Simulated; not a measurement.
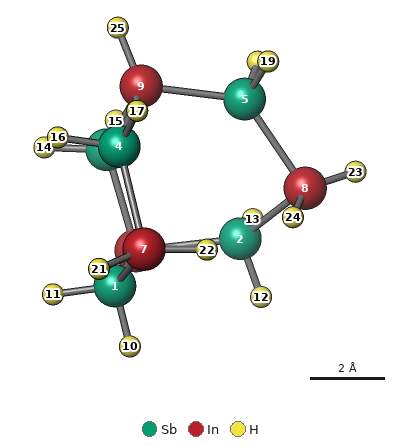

**Figure 1.** The structure as given in the input (ball-and-stick view, seen at a tilt; atoms are numbered from 1 in the order of the input). Sticks mark near contacts. Bond lengths as drawn: H–In 1.71 to 1.72 Å, H–Sb 1.70 Å and In–Sb 2.85 to 2.94 Å.

Molecular dynamics, with input and output: In$_{4}$Sb$_{5}$H$_{16}$ (charge +1) (part 1 of 2)

- system: In$_{4}$Sb$_{5}$H$_{16}$ (In4Sb5 zinc blende off sphere), charge +1
- method: RKS r2SCAN/def2-SVP

The geometry comes from this level: r2SCAN-D4/def2-SVP. Figures and captions count atoms from 1; the log counts them from 0 in places.

The input
```yaml
crystal:
  periodic: [false, false, false]
  atoms:
    - {symbol: Sb, position_ang: [0.311950, -3.104611, 0.053393]}
    - {symbol: Sb, position_ang: [0.306886, 0.052290, -3.103245]}
    - {symbol: Sb, position_ang: [-2.774547, -0.006379, -0.002731]}
    - {symbol: Sb, position_ang: [0.304800, -0.053620, 3.102563]}
    - {symbol: Sb, position_ang: [0.298844, 3.104614, -0.052272]}
    - {symbol: In, position_ang: [-1.422424, -1.802418, -1.797819]}
    - {symbol: In, position_ang: [2.198156, -2.023446, 2.026886]}
    - {symbol: In, position_ang: [2.187650, 2.036476, -2.030896]}
    - {symbol: In, position_ang: [-1.431891, 1.793041, 1.796109]}
    - {symbol: H, position_ang: [1.131168, -4.226195, -0.924818]}
    - {symbol: H, position_ang: [-0.715452, -4.234627, 0.798990]}
    - {symbol: H, position_ang: [1.128733, -0.924849, -4.223926]}
    - {symbol: H, position_ang: [-0.723347, 0.792771, -4.234110]}
    - {symbol: H, position_ang: [-3.901802, -0.905117, 0.893800]}
    - {symbol: H, position_ang: [-3.901553, 0.889740, -0.902184]}
    - {symbol: H, position_ang: [-0.722716, -0.802403, 4.230380]}
    - {symbol: H, position_ang: [1.118955, 0.926698, 4.226037]}
    - {symbol: H, position_ang: [-0.730852, 4.235786, -0.792923]}
    - {symbol: H, position_ang: [1.116443, 4.223967, 0.929915]}
    - {symbol: H, position_ang: [-2.462158, -2.765937, -2.763484]}
    - {symbol: H, position_ang: [2.320267, -3.227288, 3.232741]}
    - {symbol: H, position_ang: [3.253820, -1.069409, 1.075444]}
    - {symbol: H, position_ang: [2.291920, 3.241404, -3.237191]}
    - {symbol: H, position_ang: [3.256812, 1.093956, -1.083659]}
    - {symbol: H, position_ang: [-2.476862, 2.753256, 2.759402]}
basis:
  gaussian: {orbitals: def2-SVP}
total_charge: 1
hamiltonian: {xc: {name: r2SCAN}}
md: {timestep: 0.5 fs, n_steps: 15, ensemble: nvt_nose_hoover, temperature: 300, initial_velocities: maxwell_boltzmann, seed: 333}
scf: {omitted_lower_state_checks: [starts]}
```

Run on 2 CPU threads, shared host.

Launched with:
```bash
dft run in.yaml --threads 2 --pin off --events-out ev --progress --plain --max-ram 32768MiB --backend cuda --devices 0, --max-vram 18GiB
```

The program's output
```
Functional definition: r2SCAN
  name "r2SCAN"
  cite "Furness, Kaplan, Ning, Perdew & Sun, J. Phys. Chem. Lett. 11, 8208 (2020) doi:10.1021/acs.jpclett.0c02405"
  cite "Furness, Kaplan, Ning, Perdew & Sun, J. Phys. Chem. Lett. 11, 9248 (2020) doi:10.1021/acs.jpclett.0c03077"
  parent r2scan
  parameter k0 = 0.174
  parameter k1 = 0.065
  parameter a1 = 4.9479
  exchange = r2scan_x(k0 = k0, k1 = k1, a1 = a1)
  correlation = r2scan_c
these checks for a lower state are left out or cut short: starts
3772 factors; their error is unknown
mean field evaluation 1: about -53657.4201 eV, gradient 2.3e1 eV
mean field evaluation 2: about -53658.1819 eV, gradient 2.0e1 eV
mean field evaluation 4: about -53659.2926 eV, gradient 2.4e0 eV
mean field evaluation 8: about -53659.3247 eV, gradient 6.9e-2 eV
mean field evaluation 16: about -53659.2862 eV, gradient 7.7e-5 eV
mean field -53659.28624591 eV, -1971.9423979668 hartree, gradient 2.4e-5 eV, S^2 0.000000; 0 other end points of the search recorded, 0 dependent functions left out
the calculation of the forces begins
reference -53659.28627670 eV, -1971.9423990982 hartree; 107, 107 occupied and 207, 207 virtual orbitals, 3772 factors
md step     0: t =     0.00 fs  T =   300.0 K  F+E_penalty+E_count = -53659.28624591 eV  E_kin = 0.891894 eV  conserved = -53658.39435192 eV  (28 SCF iters)
these checks for a lower state are left out or cut short: starts, cluster_reference, orbital_swaps, neighbouring_geometries, increment
3772 factors; their error is unknown
mean field -53659.27988289 eV, -1971.9421641298 hartree, gradient 1.1e-5 eV, S^2 0.000000; 0 other end points of the search recorded, 0 dependent functions left out
[... from here on the field's lines of each further geometry are left out, up to the last ...]
md step     1: t =     0.50 fs  T =   297.9 K  F+E_penalty+E_count = -53659.27988289 eV  E_kin = 0.885572 eV  conserved = -53658.39431067 eV  (31 SCF iters)
md step     2: t =     1.00 fs  T =   291.5 K  F+E_penalty+E_count = -53659.26082851 eV  E_kin = 0.866641 eV  conserved = -53658.39418824 eV  (31 SCF iters)
md step     3: t =     1.50 fs  T =   281.5 K  F+E_penalty+E_count = -53659.23102603 eV  E_kin = 0.837026 eV  conserved = -53658.39400172 eV  (30 SCF iters)
md step     4: t =     2.00 fs  T =   269.0 K  F+E_penalty+E_count = -53659.19344147 eV  E_kin = 0.799672 eV  conserved = -53658.39377542 eV  (30 SCF iters)
md step     5: t =     2.50 fs  T =   255.0 K  F+E_penalty+E_count = -53659.15167705 eV  E_kin = 0.758154 eV  conserved = -53658.39353757 eV  (30 SCF iters)
md step     6: t =     3.00 fs  T =   240.9 K  F+E_penalty+E_count = -53659.10951895 eV  E_kin = 0.716229 eV  conserved = -53658.39331713 eV  (31 SCF iters)
md step     7: t =     3.50 fs  T =   227.8 K  F+E_penalty+E_count = -53659.07047621 eV  E_kin = 0.677382 eV  conserved = -53658.39314129 eV  (30 SCF iters)
md step     8: t =     4.00 fs  T =   216.8 K  F+E_penalty+E_count = -53659.03736320 eV  E_kin = 0.644408 eV  conserved = -53658.39302783 eV  (30 SCF iters)
md step     9: t =     4.50 fs  T =   208.2 K  F+E_penalty+E_count = -53659.01199391 eV  E_kin = 0.619113 eV  conserved = -53658.39298751 eV  (23 SCF iters)
md step    10: t =     5.00 fs  T =   202.5 K  F+E_penalty+E_count = -53658.99501145 eV  E_kin = 0.602138 eV  conserved = -53658.39302174 eV  (24 SCF iters)
md step    11: t =     5.50 fs  T =   199.4 K  F+E_penalty+E_count = -53658.98587588 eV  E_kin = 0.592954 eV  conserved = -53658.39312134 eV  (31 SCF iters)
md step    12: t =     6.00 fs  T =   198.5 K  F+E_penalty+E_count = -53658.98300516 eV  E_kin = 0.589995 eV  conserved = -53658.39326898 eV  (31 SCF iters)
md step    13: t =     6.50 fs  T =   198.8 K  F+E_penalty+E_count = -53658.98403977 eV  E_kin = 0.590924 eV  conserved = -53658.39344487 eV  (31 SCF iters)
md step    14: t =     7.00 fs  T =   199.5 K  F+E_penalty+E_count = -53658.98617803 eV  E_kin = 0.592963 eV  conserved = -53658.39362465 eV  (30 SCF iters)
the calculation of the forces begins
reference -53658.98658303 eV, -1971.9313855590 hartree; 107, 107 occupied and 207, 207 virtual orbitals, 3772 factors
these checks for a lower state are left out or cut short: starts
3772 factors; their error is unknown
mean field -53658.98655265 eV, -1971.9313844425 hartree, gradient 1.3e-5 eV, S^2 0.000000; 0 other end points of the search recorded, 0 dependent functions left out
the calculation of the forces begins
reference -53658.98658303 eV, -1971.9313855590 hartree; 107, 107 occupied and 207, 207 virtual orbitals, 3772 factors
md step    15: t =     7.50 fs  T =   199.6 K  F+E_penalty+E_count = -53658.98655265 eV  E_kin = 0.593267 eV  conserved = -53658.39378589 eV  (14 SCF iters)
```

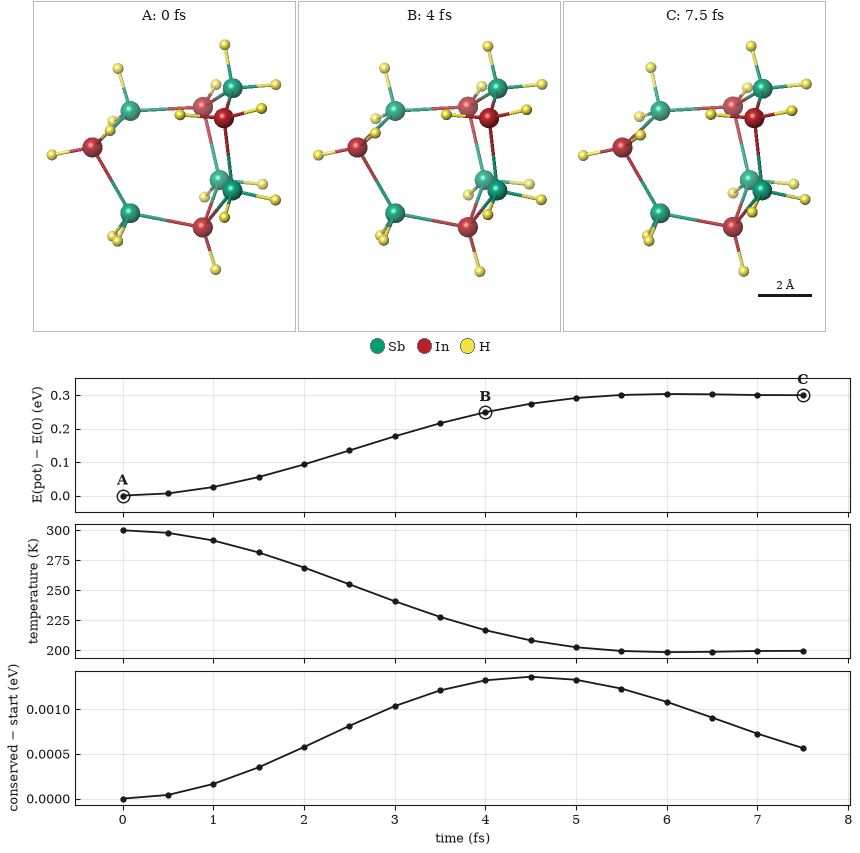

**Figure 2.** Frames of the molecular dynamics (ball-and-stick, seen at a tilt) above the curves, on which the letters mark them. The trajectory kept here has 16 frames over 7.5 fs. The temperature starts at 300 K, ranges from 198 to 300 K and averages 203 K over the second half. The potential energy ends 0.300 eV above its first value. The conserved quantity stays within 0.0014 eV. After an unweighted best fit of the last frame on the first, the root-mean-square displacement is 0.13 Å, and H12 has moved furthest (0.26 Å).

```
Total energy: -53658.98658303 eV, -1971.9313855590 hartree
Atom 0 at     0.304078    -3.109371     0.059673 Å, force    -0.231293     0.381904     0.010549 eV/Å
Atom 1 at     0.318869     0.050567    -3.101936 Å, force    -0.227811     0.220609     0.187116 eV/Å
Atom 2 at    -2.778622    -0.008118    -0.006112 Å, force    -0.066984     0.219607     0.013651 eV/Å
Atom 3 at     0.297825    -0.056486     3.118537 Å, force    -0.081459     0.086708     0.400607 eV/Å
Atom 4 at     0.298847     3.088132    -0.068949 Å, force    -0.215779     0.153309     0.047274 eV/Å
Atom 5 at    -1.411099    -1.789490    -1.799509 Å, force    -0.133258    -0.514941    -0.188243 eV/Å
Atom 6 at     2.207161    -2.029309     2.015127 Å, force    -0.051453     0.062524    -0.211709 eV/Å
Atom 7 at     2.172430     2.045807    -2.031990 Å, force    -0.143347     0.015022    -0.110442 eV/Å
Atom 8 at    -1.427719     1.804576     1.805193 Å, force    -0.181915    -0.141504    -0.177926 eV/Å
Atom 9 at     1.119271    -4.185564    -0.955562 Å, force    -0.036233    -0.240412     0.024649 eV/Å
Atom 10 at    -0.879808    -4.105262     0.759245 Å, force     0.154207    -0.223565    -0.009611 eV/Å
Atom 11 at     1.353788    -0.824156    -4.151660 Å, force    -0.477594     0.106807    -0.159833 eV/Å
Atom 12 at    -0.925561     0.794676    -4.051592 Å, force     0.603688    -0.246949    -0.133510 eV/Å
Atom 13 at    -3.864369    -0.816219     1.045132 Å, force    -0.004182     0.054050    -0.353551 eV/Å
Atom 14 at    -3.848472     0.924990    -0.980861 Å, force     0.058320    -0.248595     0.302810 eV/Å
Atom 15 at    -0.611476    -0.747288     4.405253 Å, force     0.018786     0.010954    -0.361127 eV/Å
Atom 16 at     1.037855     1.021900     4.210395 Å, force     0.178843    -0.011427    -0.133431 eV/Å
Atom 17 at    -0.683643     4.271119    -0.834147 Å, force     0.138486    -0.129860     0.233435 eV/Å
Atom 18 at     1.100734     4.095586     1.036277 Å, force     0.055047     0.150984    -0.096303 eV/Å
Atom 19 at    -2.403621    -2.863319    -2.784944 Å, force     0.250622     0.361105     0.270918 eV/Å
Atom 20 at     2.252697    -3.216123     3.212610 Å, force     0.075836    -0.130217     0.220482 eV/Å
Atom 21 at     3.241022    -1.199379     0.931500 Å, force    -0.012512     0.065029     0.132174 eV/Å
Atom 22 at     2.263675     3.180915    -3.290953 Å, force     0.028041     0.119489    -0.033677 eV/Å
Atom 23 at     3.208355     1.122164    -1.066702 Å, force     0.191195    -0.138982     0.119059 eV/Å
Atom 24 at    -2.596545     2.696420     2.698916 Å, force     0.110749     0.018349     0.006638 eV/Å
Dipole moment:    -0.051301     0.041318     0.033142 e Å
Checks for a lower state left out: starts
```

Trajectory as extended XYZ (Å, eV, eV/Å), 16 frames, from step=0 to step=15
```
25
Properties=species:S:1:pos:R:3:forces:R:3 step=0 time_fs=0.0 energy=-53659.28625 temperature=300.0
Sb    0.3120   -3.1046    0.0534   -0.0094  -0.0128   0.0090
Sb    0.3069    0.0523   -3.1032   -0.0077   0.0080  -0.0104
Sb   -2.7745   -0.0064   -0.0027   -0.0104  -0.0008   0.0014
Sb    0.3048   -0.0536    3.1026   -0.0092  -0.0095   0.0117
Sb    0.2988    3.1046   -0.0523   -0.0079   0.0111  -0.0076
In   -1.4224   -1.8024   -1.7978    0.0155  -0.0041  -0.0099
In    2.1982   -2.0234    2.0269    0.0138  -0.0114   0.0144
In    2.1877    2.0365   -2.0309    0.0098   0.0150  -0.0160
In   -1.4319    1.7930    1.7961    0.0151   0.0074   0.0070
H     1.1312   -4.2262   -0.9248    0.0023  -0.0005   0.0000
H    -0.7155   -4.2346    0.7990    0.0018  -0.0033  -0.0026
H     1.1287   -0.9248   -4.2239    0.0020   0.0000   0.0000
H    -0.7233    0.7928   -4.2341    0.0019  -0.0027  -0.0026
H    -3.9018   -0.9051    0.8938   -0.0044  -0.0010   0.0010
H    -3.9016    0.8897   -0.9022   -0.0041   0.0010  -0.0012
H    -0.7227   -0.8024    4.2304    0.0010   0.0034   0.0033
H     1.1190    0.9267    4.2260    0.0022  -0.0002   0.0001
H    -0.7309    4.2358   -0.7929    0.0017   0.0026   0.0024
H     1.1164    4.2240    0.9299    0.0023   0.0004  -0.0001
H    -2.4622   -2.7659   -2.7635   -0.0046  -0.0018   0.0005
H     2.3203   -3.2273    3.2327   -0.0007   0.0115  -0.0126
H     3.2538   -1.0694    1.0754   -0.0033  -0.0080   0.0067
H     2.2919    3.2414   -3.2372    0.0014  -0.0099   0.0103
H     3.2568    1.0940   -1.0837   -0.0040   0.0053  -0.0056
H    -2.4769    2.7533    2.7594   -0.0049   0.0006   0.0009
25
Properties=species:S:1:pos:R:3:forces:R:3 step=1 time_fs=0.5 energy=-53659.27988 temperature=297.9
Sb    0.3114   -3.1050    0.0538   -0.0324   0.1351   0.0364
Sb    0.3077    0.0522   -3.1031   -0.0648   0.0449  -0.0850
Sb   -2.7748   -0.0065   -0.0029   -0.1253   0.0420  -0.0252
Sb    0.3044   -0.0538    3.1036   -0.0649  -0.0435   0.0786
Sb    0.2989    3.1035   -0.0533   -0.1313   0.0251  -0.1056
In   -1.4216   -1.8015   -1.7979   -0.0499  -0.0893  -0.0737
In    2.1988   -2.0239    2.0261    0.0059   0.0510  -0.0605
In    2.1867    2.0371   -2.0309   -0.0507   0.0462  -0.0531
In   -1.4316    1.7938    1.7967   -0.0004  -0.0014  -0.0066
H     1.1275   -4.2178   -0.9234    0.0514  -0.0893  -0.0589
H    -0.7248   -4.2219    0.7947   -0.0319  -0.0694   0.0299
H     1.1483   -0.9204   -4.2195   -0.0574   0.0366   0.0113
H    -0.7444    0.7972   -4.2244    0.1098  -0.0715   0.0540
H    -3.9013   -0.9014    0.9081    0.0335   0.0384  -0.0595
H    -3.9021    0.8969   -0.9126    0.0736  -0.0798   0.0830
H    -0.7177   -0.8005    4.2471    0.0454   0.0356  -0.0723
H     1.1120    0.9326    4.2254    0.0235   0.0094   0.0000
H    -0.7319    4.2426   -0.7996    0.0753  -0.0762   0.0655
H     1.1124    4.2109    0.9343    0.0516   0.0758   0.0489
H    -2.4626   -2.7773   -2.7693    0.0704   0.0744   0.0718
H     2.3150   -3.2222    3.2265    0.0104  -0.0573   0.0629
H     3.2534   -1.0784    1.0649   -0.0079  -0.0027   0.0162
H     2.2899    3.2357   -3.2396    0.0018   0.0166  -0.0098
H     3.2493    1.0996   -1.0862    0.0612  -0.0525   0.0506
H    -2.4855    2.7494    2.7554    0.0032   0.0017   0.0012
25
Properties=species:S:1:pos:R:3:forces:R:3 step=2 time_fs=1.0 energy=-53659.26083 temperature=291.5
Sb    0.3109   -3.1054    0.0542   -0.0558   0.2798   0.0655
Sb    0.3085    0.0520   -3.1030   -0.1193   0.0797  -0.1533
Sb   -2.7750   -0.0067   -0.0032   -0.2316   0.0822  -0.0482
Sb    0.3039   -0.0540    3.1046   -0.1170  -0.0747   0.1444
Sb    0.2990    3.1024   -0.0544   -0.2482   0.0363  -0.2001
In   -1.4209   -1.8006   -1.7980   -0.1098  -0.1706  -0.1329
In    2.1994   -2.0243    2.0254   -0.0009   0.1141  -0.1363
In    2.1857    2.0377   -2.0310   -0.1110   0.0777  -0.0908
In   -1.4313    1.7946    1.7973   -0.0164  -0.0098  -0.0197
H     1.1240   -4.2095   -0.9221    0.1001  -0.1773  -0.1178
H    -0.7343   -4.2093    0.7904   -0.0648  -0.1329   0.0607
H     1.1676   -0.9159   -4.2150   -0.1166   0.0717   0.0223
H    -0.7651    0.8015   -4.2146    0.2153  -0.1366   0.1047
H    -3.9008   -0.8976    0.9223    0.0695   0.0754  -0.1188
H    -3.9024    0.9039   -0.9229    0.1444  -0.1554   0.1626
H    -0.7126   -0.7986    4.2637    0.0867   0.0656  -0.1461
H     1.1050    0.9385    4.2247    0.0440   0.0183  -0.0008
H    -0.7328    4.2493   -0.8062    0.1433  -0.1498   0.1252
H     1.1086    4.1980    0.9388    0.0999   0.1491   0.0975
H    -2.4629   -2.7886   -2.7749    0.1397   0.1465   0.1382
H     2.3098   -3.2172    3.2203    0.0209  -0.1264   0.1388
H     3.2529   -1.0873    1.0543   -0.0127   0.0023   0.0260
H     2.2880    3.2300   -3.2421    0.0022   0.0427  -0.0297
H     3.2419    1.1051   -1.0886    0.1264  -0.1104   0.1074
H    -2.4942    2.7456    2.7513    0.0117   0.0024   0.0012
25
Properties=species:S:1:pos:R:3:forces:R:3 step=3 time_fs=1.5 energy=-53659.23103 temperature=281.5
Sb    0.3104   -3.1058    0.0546   -0.0792   0.4159   0.0950
Sb    0.3094    0.0519   -3.1029   -0.1697   0.1118  -0.2122
Sb   -2.7752   -0.0068   -0.0034   -0.3255   0.1190  -0.0669
Sb    0.3035   -0.0542    3.1056   -0.1637  -0.1017   0.2076
Sb    0.2990    3.1013   -0.0555   -0.3548   0.0450  -0.2869
In   -1.4201   -1.7997   -1.7981   -0.1628  -0.2463  -0.1861
In    2.2000   -2.0247    2.0247   -0.0067   0.1754  -0.2104
In    2.1847    2.0383   -2.0310   -0.1691   0.1084  -0.1277
In   -1.4310    1.7954    1.7980   -0.0326  -0.0180  -0.0324
H     1.1207   -4.2017   -0.9210    0.1460  -0.2614  -0.1741
H    -0.7439   -4.1970    0.7863   -0.0949  -0.1917   0.0885
H     1.1868   -0.9112   -4.2104   -0.1745   0.1041   0.0318
H    -0.7853    0.8054   -4.2045    0.3154  -0.1961   0.1474
H    -3.9001   -0.8936    0.9363    0.1020   0.1087  -0.1756
H    -3.9024    0.9106   -0.9328    0.2063  -0.2238   0.2354
H    -0.7073   -0.7964    4.2799    0.1235   0.0923  -0.2160
H     1.0982    0.9444    4.2240    0.0634   0.0262  -0.0026
H    -0.7333    4.2555   -0.8125    0.2040  -0.2159   0.1799
H     1.1049    4.1854    0.9435    0.1450   0.2174   0.1433
H    -2.4629   -2.7994   -2.7802    0.2017   0.2131   0.1984
H     2.3047   -3.2126    3.2146    0.0307  -0.1933   0.2127
H     3.2524   -1.0963    1.0438   -0.0175   0.0069   0.0362
H     2.2860    3.2245   -3.2446    0.0027   0.0677  -0.0489
H     3.2348    1.1103   -1.0908    0.1896  -0.1664   0.1625
H    -2.5028    2.7417    2.7473    0.0207   0.0028   0.0009
25
Properties=species:S:1:pos:R:3:forces:R:3 step=4 time_fs=2.0 energy=-53659.19344 temperature=269.0
Sb    0.3099   -3.1062    0.0550   -0.1021   0.5385   0.1231
Sb    0.3102    0.0518   -3.1028   -0.2147   0.1406  -0.2591
Sb   -2.7754   -0.0069   -0.0036   -0.4045   0.1519  -0.0812
Sb    0.3030   -0.0543    3.1067   -0.2037  -0.1235   0.2667
Sb    0.2991    3.1002   -0.0566   -0.4476   0.0525  -0.3624
In   -1.4193   -1.7988   -1.7981   -0.2080  -0.3155  -0.2322
In    2.2006   -2.0251    2.0239   -0.0116   0.2322  -0.2799
In    2.1837    2.0389   -2.0311   -0.2229   0.1366  -0.1623
In   -1.4307    1.7961    1.7986   -0.0489  -0.0262  -0.0447
H     1.1178   -4.1945   -0.9204    0.1868  -0.3382  -0.2247
H    -0.7537   -4.1852    0.7824   -0.1203  -0.2439   0.1121
H     1.2054   -0.9062   -4.2058   -0.2299   0.1328   0.0390
H    -0.8048    0.8088   -4.1941    0.4078  -0.2487   0.1806
H    -3.8991   -0.8894    0.9498    0.1299   0.1373  -0.2284
H    -3.9019    0.9167   -0.9421    0.2580  -0.2837   0.3000
H    -0.7017   -0.7941    4.2956    0.1546   0.1149  -0.2804
H     1.0915    0.9504    4.2233    0.0815   0.0328  -0.0057
H    -0.7333    4.2613   -0.8183    0.2560  -0.2729   0.2286
H     1.1016    4.1734    0.9486    0.1851   0.2780   0.1837
H    -2.4624   -2.8098   -2.7850    0.2555   0.2729   0.2513
H     2.2996   -3.2084    3.2093    0.0396  -0.2554   0.2816
H     3.2518   -1.1052    1.0334   -0.0221   0.0114   0.0466
H     2.2840    3.2191   -3.2473    0.0033   0.0909  -0.0666
H     3.2281    1.1152   -1.0925    0.2484  -0.2184   0.2139
H    -2.5114    2.7379    2.7433    0.0298   0.0030   0.0004
```

The run behind this (25 atoms in its input) needed 2.3 min on one NVIDIA H100 GPU, with 2 threads of AMD EPYC 7R13. The machine and GPU were shared, so the time is rough. The program was a development build.
